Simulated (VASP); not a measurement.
## Pd (Palladium): structure and properties in VASP

What structure and properties does PBE give Pd (Palladium), and how near are they to the measured ones? The steps: relaxing cell and atoms (PBE), second relaxation, density, ELF and potential (PBE), bands along the symmetry lines (PBE), total and projected DOS (PBE) and optical spectrum (PBE). Left out of this account: 1 further run (phonons: it ended without a result to show). The start is a cell from a database of measured crystal structures.

Calculated with VASP 6.6.1; PBE; plane waves and PAW (Pd).

**What experiment says.**

“Dislocation healing during hydrogen absorption and desorption in palladium” (2022, arxiv:2204.14071) quotes from earlier work for Pd, face-centred cubic (pure Pd, 293.15 K): lattice constant a (a of Pd at 20 C, earlier published value) 3.8902 ± 0.0006 Å [literature evaluation of collated data, not a single measurement; authors consider their …].

## (1) Set-up

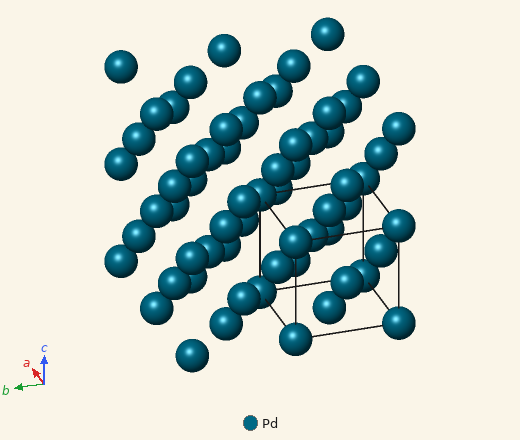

Start, viewed from a free direction; palladium blue. 2×2×2 cells are drawn. This picture shows the conventional cell, with its axes. Some periodic images of atoms are drawn too.

Structure file:

```xyz
1
Lattice="0.0000 1.9465 1.9465 1.9465 0.0000 1.9465 1.9465 1.9465 0.0000" Properties=species:S:1:pos:R:3 pbc="T T T"
Pd    0.0000    0.0000    0.0000
```

## (2) Relaxing cell and atoms (PBE)

Properties are meant for the cell that this level of theory prefers, so cell and atoms are relaxed first (ISIF = 3) until forces and stress are small; EDIFFG sets the threshold. PBE, the usual starting point, adds the gradient of the density.

INCAR

```
SYSTEM = Pd
PREC = Accurate
ENCUT = 400
EDIFF = 1E-06
NELM = 100
ISMEAR = 1
SIGMA = 0.2
LREAL = .FALSE.
ALGO = Normal
GGA = PE
NBANDS = 11
LORBIT = 11
LWAVE = .FALSE.
LCHARG = .FALSE.
KPAR = 2
IBRION = 2
NSW = 60
ISIF = 3
EDIFFG = -0.01
```

POSCAR

```
Pd
1.0
    0.0000000000      1.9465000000      1.9465000000
    1.9465000000      0.0000000000      1.9465000000
    1.9465000000      1.9465000000      0.0000000000
Pd
1
Direct
    0.0000000000      0.0000000000      0.0000000000
```

KPOINTS

```
Automatic mesh
0
Gamma
12 12 12
0 0 0
```

Potentials, in the order of the species: Pd (PBE family, release 64).

The run is started by

```sh
mpirun -np 2 vasp_std
```

The log of the run:

```text
[banner, memory and clock lines left out]
running    2 mpi-ranks, on    1 nodes
 distrk:  each k-point on    1 cores,    2 groups
 distr:  one band on    1 cores,    1 groups

 POSCAR found type information on POSCAR Pd
 POSCAR found :  1 types and       1 ions
 LDA part: xc-table for (Slater+PW92), standard interpolation
 POSCAR, INCAR and KPOINTS ok, starting setup
 FFT: planning ... GRIDC
 FFT: planning ... GRID_SOFT
 FFT: planning ... GRID
 WAVECAR not read
 entering main loop
       N       E                     dE             d eps       ncg     rms          rms(c)
DAV:   1     0.348327500025E+02    0.34833E+02   -0.43722E+03  1608   0.680E+02
DAV:   2    -0.503107649547E+01   -0.39864E+02   -0.37999E+02  1806   0.162E+02
DAV:   3    -0.549458559354E+01   -0.46351E+00   -0.46236E+00  1896   0.184E+01
DAV:   4    -0.549680701374E+01   -0.22214E-02   -0.22211E-02  1951   0.135E+00
DAV:   5    -0.549682957868E+01   -0.22565E-04   -0.22566E-04  2088   0.117E-01    0.774E+00
DAV:   6    -0.522496373510E+01    0.27187E+00   -0.10649E+00  1944   0.844E+00    0.377E+00
DAV:   7    -0.521386969684E+01    0.11094E-01   -0.26616E-02  2092   0.110E+00    0.193E+00
DAV:   8    -0.521024942870E+01    0.36203E-02   -0.20046E-03  1931   0.417E-01    0.131E-01
DAV:   9    -0.521018131711E+01    0.68112E-04   -0.33993E-04  2030   0.155E-01    0.241E-02
DAV:  10    -0.521018662247E+01   -0.53054E-05   -0.10138E-05  1967   0.275E-02    0.715E-03
DAV:  11    -0.521018595540E+01    0.66706E-06   -0.14543E-07  1342   0.383E-03
   1 F= -.52101860E+01 E0= -.52087268E+01  d E =-.521019E+01
 curvature:   0.00 expect dE= 0.000E+00 dE for cont linesearch  0.000E+00
 trial: gam= 0.00000 g(F)=  0.235E-63 g(S)=  0.451E-01 ort = 0.000E+00 (trialstep = 0.100E+01)
 search vector abs. value=  0.451E-01
 bond charge predicted
       N       E                     dE             d eps       ncg     rms          rms(c)
DAV:   1    -0.603752306175E+01   -0.82734E+00   -0.14742E+01  1794   0.371E+01    0.633E+00
DAV:   2    -0.520013067326E+01    0.83739E+00   -0.44248E+00  1872   0.153E+01    0.230E+00
DAV:   3    -0.520001200707E+01    0.11867E-03   -0.17931E-02  1929   0.845E-01    0.139E+00
DAV:   4    -0.520072277085E+01   -0.71076E-03   -0.75192E-03  1901   0.609E-01    0.495E-02
DAV:   5    -0.520078041723E+01   -0.57646E-04   -0.88736E-05  1973   0.650E-02    0.345E-02
DAV:   6    -0.520080698306E+01   -0.26566E-04   -0.85227E-06  1920   0.218E-02    0.468E-03
DAV:   7    -0.520080667308E+01    0.30998E-06   -0.12256E-07  1757   0.255E-03
   2 F= -.52008067E+01 E0= -.51989125E+01  d E =0.937928E-02
 trial-energy change:    0.009379  1 .order    0.007079   -0.045124    0.059281
 step:   0.4005(harm=  0.4322)  dis= 0.00000  next Energy=    -5.219073 (dE=-0.889E-02)
 bond charge predicted
       N       E                     dE             d eps       ncg     rms          rms(c)
DAV:   1    -0.551439529918E+01   -0.31359E+00   -0.52080E+00  1797   0.217E+01    0.371E+00
DAV:   2    -0.521918194094E+01    0.29521E+00   -0.13621E+00  1833   0.910E+00    0.680E-01
DAV:   3    -0.521845648330E+01    0.72546E-03   -0.11916E-02  2085   0.642E-01    0.431E-01
DAV:   4    -0.521889484716E+01   -0.43836E-03   -0.33385E-03  1843   0.451E-01    0.673E-02
DAV:   5    -0.521886748565E+01    0.27362E-04   -0.70385E-05  1904   0.734E-02    0.287E-02
DAV:   6    -0.521886937606E+01   -0.18904E-05   -0.37961E-06  2189   0.126E-02    0.204E-03
DAV:   7    -0.521886955226E+01   -0.17619E-06   -0.27809E-07  1311   0.400E-03
   3 F= -.52188696E+01 E0= -.52172907E+01  d E =-.868360E-02
 curvature:  -0.22 expect dE=-0.557E-06 dE for cont linesearch -0.557E-06
 trial: gam= 0.00000 g(F)=  0.733E-65 g(S)=  0.258E-05 ort =-0.341E-03 (trialstep = 0.880E+00)
 search vector abs. value=  0.258E-05
 reached required accuracy - stopping structural energy minimisation
```

It took 4 s on 2 MPI ranks of Intel Xeon 6975P-C (Granite Rapids), shared host; peak memory 0.23 GiB; 7.1 s of CPU time.

The logs omit lines about the potential files and the build; timing stands in the text.

From OUTCAR (step 2):

```text
ion  position               nearest neighbor table
   1  0.000  0.000  0.000-

  LATTYP: Found a face centered cubic cell.
 ALAT       =     3.8930000000

 Subroutine GETGRP returns: Found 48 space group operations
 (whereof 48 operations were pure point group operations)

The static configuration has the point symmetry O_h .

 Found     72 irreducible k-points:

   k-points           NKPTS =     72   k-points in BZ     NKDIM =     72   number of bands    NBANDS=     11

   dimension x,y,z NGX =    18 NGY =   18 NGZ =   18
   dimension x,y,z NGXF=    36 NGYF=   36 NGZF=   36

   ENCUT  =  400.0 eV  29.40 Ry    5.42 a.u.   4.49  4.49  4.49*2*pi/ulx,y,z

   NELECT =      10.0000    total number of electrons

 k-points in reciprocal lattice and weights: Automatic mesh
   0.00000000  0.00000000  0.00000000       0.001
   0.08333333  0.00000000  0.00000000       0.005
   0.16666667  0.00000000  0.00000000       0.005
   0.25000000  0.00000000  0.00000000       0.005
   0.33333333  0.00000000  0.00000000       0.005
   0.41666667  0.00000000  0.00000000       0.005
   0.50000000  0.00000000  0.00000000       0.002
   0.08333333  0.08333333  0.00000000       0.003
   0.16666667  0.08333333  0.00000000       0.014
[...]
-0.33333333  0.50000000  0.16666667       0.007
  -0.25000000  0.50000000  0.25000000       0.003

 average (electrostatic) potential at core
       1 -70.9727

 E-fermi :   9.2094

 k-point     1 :       0.0000    0.0000    0.0000
  band No.  band energies     occupation
    ...
      2       6.5400      2.00000
      3       6.5400      2.00000
      4       6.5400      2.00000
      5       8.0723      2.00000
      6       8.0723      2.00000
      7      26.4221      0.00000
      8      31.0173      0.00000
      9      31.0173      0.00000
     10      31.0173      0.00000
     11      35.5369      0.00000

 k-point     2 :       0.0833    0.0000    0.0000
  band No.  band energies     occupation
    ...
      2       6.4596      2.00000
      3       6.6209      2.00000
      4       6.6209      2.00000
      5       8.0366      2.00000
      6       8.0366      2.00000
      7      26.6466      0.00000
      8      29.5254      0.00000
      9      31.2800      0.00000
     10      31.2800      0.00000
     11      35.6620      0.00000

 k-point     3 :       0.1667    0.0000    0.0000
  band No.  band energies     occupation
    ...
      2       6.3205      2.00000
      3       6.7848      2.00000
      4       6.7848      2.00000
      5       8.0131      2.00000
      6       8.0131      2.00000
      7      26.2814      0.00000
      8      27.6684      0.00000
      9      31.9495      0.00000
     10      31.9495      0.00000
     11      35.1501      0.00000

  Total       -0.0042250     -0.0042250     -0.0042250     -0.0000000      0.0000000     -0.0000000
  in kB       -0.4443943     -0.4443943     -0.4443943     -0.0000000      0.0000000     -0.0000000
  external PRESSURE =      -0.4443943 kB  Pullay stress =       0.0000000 kB

  energy-cutoff  :      400.00
  volume of cell :       15.23
      direct lattice vectors                 reciprocal lattice vectors
    -0.000000000  1.967497527  1.967497527    -0.254129926  0.254129926  0.254129926
     1.967497527  0.000000000  1.967497527     0.254129926 -0.254129926  0.254129926
     1.967497527  1.967497527  0.000000000     0.254129926  0.254129926 -0.254129926

 POSITION                                       TOTAL-FORCE (eV/Angst)
 -----------------------------------------------------------------------------------
      0.00000      0.00000      0.00000         0.000000      0.000000      0.000000
 -----------------------------------------------------------------------------------
    total drift:                                0.000000     -0.000000     -0.000000

  FREE ENERGIE OF THE ION-ELECTRON SYSTEM (eV)
  ---------------------------------------------------
  free  energy   TOTEN  =        -5.2188695523 eV

  energy  without entropy=       -5.2141331243  energy(sigma->0) =       -5.21729074

 reached required accuracy - stopping structural energy minimisation

 total charge
# of ion       s       p       d       tot
------------------------------------------
    1        0.477   0.445   8.452   9.374

[... 3 further parts left out ...]
```

The run keeps the 48 symmetry operations of its start, so it cannot find a distortion of lower symmetry.

Relaxation path:

```csv
step,energy less that of the first step (eV),largest force (eV/Å),pressure (GPa),volume (Å³)
1,0.0000,0.0000,6.07,14.75
2,0.0094,0.0000,-7.36,15.97
3,-0.0087,0.0000,-0.04,15.23
```

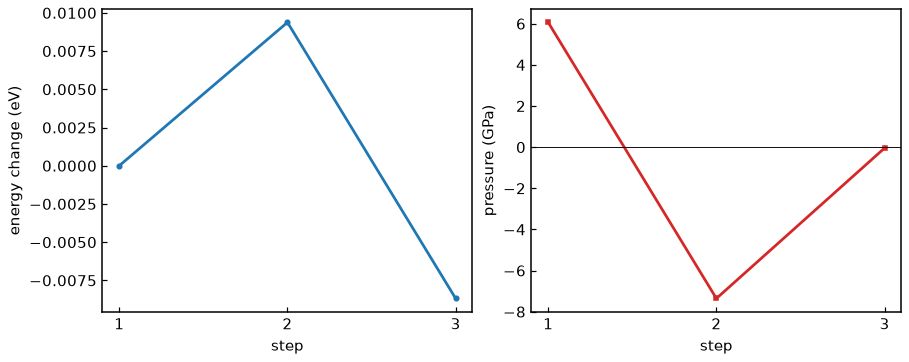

Energy and pressure along the relaxation.

```csv
"conventional cell, symmetrised",before,after,change
a (Å),3.893,3.935,+1.1 %
b (Å),3.893,3.935,+1.1 %
c (Å),3.893,3.935,+1.1 %
volume (Å³/atom),14.75,15.23,+3.3 %
```

The relaxed structure:

```
Pd
1.0
     0.00000    1.96750    1.96750
     1.96750    0.00000    1.96750
     1.96750    1.96750    0.00000
Pd
1
Cartesian
  0.0000 0.0000 0.0000
```

Numbers from this step:

| Quantity | Value |
| --- | --- |
| electrons | 10 |
| bands | 11 |
| irreducible k-points | 72 |
| symmetry operations | 48 |
| free energy (TOTEN) | -5.219 eV |
| energy at zero smearing | -5.217 eV |
| Fermi energy | 9.209 eV |
| pressure | -0.04444 GPa |
| metallic | yes |
| SCF cycles over all ionic steps | 25 |

It ends with forces that vanish by symmetry and a pressure of -0.04 GPa. The volume lies +3.3 % from that of the database's start.

## (3) Second relaxation

The basis stayed that of the start cell while the cell moved. A rerun from the cell reached resets it; the error of the finite cutoff stays.

INCAR is that of step 2.

POSCAR

```
Pd
1.0
    0.0000000000      1.9674975267      1.9674975267
    1.9674975267      0.0000000000      1.9674975267
    1.9674975267      1.9674975267      0.0000000000
Pd
1
Direct
    0.0000000000      0.0000000000      0.0000000000
```

KPOINTS is that of step 2.

The run is started by

```sh
mpirun -np 2 vasp_std
```

The log of the run:

```text
[... set-up lines as in an earlier step ...]
 entering main loop
       N       E                     dE             d eps       ncg     rms          rms(c)
DAV:   1     0.354300263220E+02    0.35430E+02   -0.42990E+03  1624   0.671E+02
DAV:   2    -0.502618704126E+01   -0.40456E+02   -0.39244E+02  1830   0.161E+02
DAV:   3    -0.549743780397E+01   -0.47125E+00   -0.46925E+00  1917   0.183E+01
DAV:   4    -0.549968922294E+01   -0.22514E-02   -0.22510E-02  1915   0.136E+00
DAV:   5    -0.549971425911E+01   -0.25036E-04   -0.25036E-04  2133   0.128E-01    0.705E+00
DAV:   6    -0.523301167255E+01    0.26670E+00   -0.11114E+00  1929   0.851E+00    0.342E+00
DAV:   7    -0.522396214107E+01    0.90495E-02   -0.13429E-02  2047   0.828E-01    0.182E+00
DAV:   8    -0.522070696584E+01    0.32552E-02   -0.11313E-03  1920   0.284E-01    0.837E-02
DAV:   9    -0.522068987817E+01    0.17088E-04   -0.10583E-04  2052   0.865E-02    0.236E-02
DAV:  10    -0.522069463543E+01   -0.47573E-05   -0.80267E-06  1939   0.249E-02    0.792E-03
DAV:  11    -0.522069386246E+01    0.77297E-06   -0.16925E-07  1308   0.408E-03
   1 F= -.52206939E+01 E0= -.52191168E+01  d E =-.522069E+01
 curvature:   0.00 expect dE= 0.000E+00 dE for cont linesearch  0.000E+00
 trial: gam= 0.00000 g(F)=  0.000E+00 g(S)=  0.640E-05 ort = 0.000E+00 (trialstep = 0.100E+01)
 search vector abs. value=  0.640E-05
 reached required accuracy - stopping structural energy minimisation
```

Wall time 2.2 s (2 MPI ranks); peak memory 0.22 GiB; 3.4 s of CPU time.

OUTCAR, selected parts (step 3):

```text
  LATTYP: Found a face centered cubic cell.
 ALAT       =     3.9349950534

The static configuration has the point symmetry O_h .

 Found     72 irreducible k-points:

   ENCUT  =  400.0 eV  29.40 Ry    5.42 a.u.   4.54  4.54  4.54*2*pi/ulx,y,z

   NELECT =      10.0000    total number of electrons

 E-fermi :   9.2091

 k-point     1 :       0.0000    0.0000    0.0000
  band No.  band energies     occupation
    ...
      2       6.5400      2.00000
      3       6.5400      2.00000
      4       6.5400      2.00000
      5       8.0723      2.00000
      6       8.0723      2.00000
      7      26.4219      0.00000
      8      31.0172      0.00000
      9      31.0172      0.00000
     10      31.0172      0.00000
     11      35.5380      0.00000

 k-point     2 :       0.0833    0.0000    0.0000
  band No.  band energies     occupation
    ...
      2       6.4596      2.00000
      3       6.6209      2.00000
      4       6.6209      2.00000
      5       8.0363      2.00000
      6       8.0363      2.00000
      7      26.6464      0.00000
      8      29.5253      0.00000
      9      31.2799      0.00000
     10      31.2799      0.00000
     11      35.6654      0.00000

  Total        0.0066487      0.0066487      0.0066487     -0.0000000     -0.0000000      0.0000000
  in kB        0.6993196      0.6993196      0.6993196     -0.0000000     -0.0000000      0.0000000
  external PRESSURE =       0.6993196 kB  Pullay stress =       0.0000000 kB

  energy-cutoff  :      400.00
  volume of cell :       15.23
      direct lattice vectors                 reciprocal lattice vectors
     0.000000000  1.967497527  1.967497527    -0.254129926  0.254129926  0.254129926
     1.967497527  0.000000000  1.967497527     0.254129926 -0.254129926  0.254129926
     1.967497527  1.967497527  0.000000000     0.254129926  0.254129926 -0.254129926

  FREE ENERGIE OF THE ION-ELECTRON SYSTEM (eV)
  ---------------------------------------------------
  free  energy   TOTEN  =        -5.2206938625 eV

  energy  without entropy=       -5.2159625959  energy(sigma->0) =       -5.21911677

[... 8 parts as in an earlier step ...]

[... 5 further parts left out ...]
```

CONTCAR:

```
Pd
   1.00000000000000
     0.0000000000000000    1.9674975267000001    1.9674975267000001
     1.9674975267000001    0.0000000000000000    1.9674975267000001
     1.9674975267000001    1.9674975267000001    0.0000000000000000
  Pd
     1
Direct
     0.0000000000000000    0.0000000000000000    0.0000000000000000
```

Little changed from the start: no atom moved by 0.005 Å and no cell edge by 0.1 %.

This step gave:

```yaml
free_energy_toten: -5.221 eV
energy_at_zero_smearing: -5.219 eV
pressure: 0.06993 GPa
scf_cycles_over_all_ionic_steps: 11
```

It ends with forces that vanish by symmetry and a pressure of 0.07 GPa. The volume moved by under 0.01 %: the run met its threshold at the first step.

[end of part 1 of 3]

[Lines on the potential files, build, host, timing and source positions are cut from VASP's logs without a mark.]

[Logs are printed without paths, hosts, clocks, repeated set-up lines and the standing remarks that a program may print on its own settings, such as how far it seeks lower states.]

[Hosts, paths, dates, database ids (printed as entryN), source tags and the programs' standing remarks are cut or masked in the printed files.]

[A measured line is paired with the nearest computed mode of its activity, which favours agreement.]

[In band tables of VASP the shares of atoms and orbitals are scaled to a sum of 1 inside the atoms' spheres.]
